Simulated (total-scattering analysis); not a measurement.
# Disordered 55GeO₂–17CaO–28Al₂O₃ (mol %): neutron diffraction with two isotopes of Ge

999 atoms of disordered 55GeO₂–17CaO–28Al₂O₃ (mol %) at 900 K were simulated by classical molecular dynamics, Morse and Coulomb pair potential with partial charges (Pedone, Malavasi, Menziani, Cormack and Segre, J. Phys. Chem. B 110, 11780 (2006)). The density is 3.63 g/cm³. All curves are averages over 8.0 ps. How it was made: 999 atoms placed at random at 3.26 g/cm³, melted at 4000 K for 8 ps, cooled at 100 K/ps. F(Q) was worked out twice from the same atoms, with all Ge as ⁷⁰Ge and as ⁷³Ge.

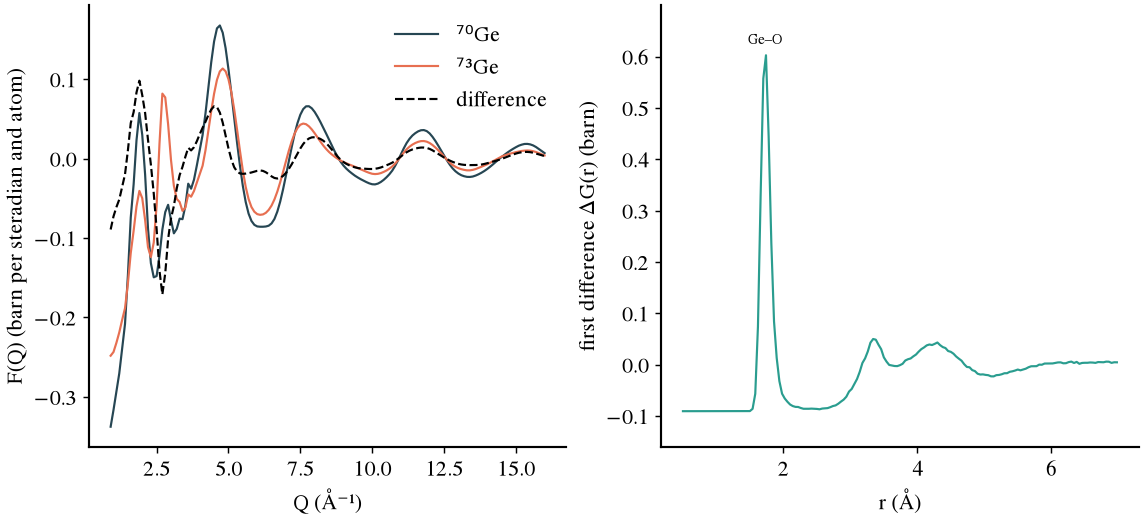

⁷⁰Ge scatters neutrons with a length of 10.00 fm, ⁷³Ge with 5.02 fm. All other atoms scatter as before, so in the difference of the two F(Q) every pair without Ge cancels. What is left weighs Ge–O with 64 %, Ge–Ge with 22 %, Al–Ge with 10 % and Ca–Ge with 4 %. The right panel shows the same difference by distance, taken straight from the pair functions: a peak at 1.73 Å for Ge–O.

The run (LAMMPS, dynamics of 43113 steps in all, Ca49Al166Ge162O622, 999 atoms) took 4.3 min on 1 thread of Arm Neoverse V1, shared host.
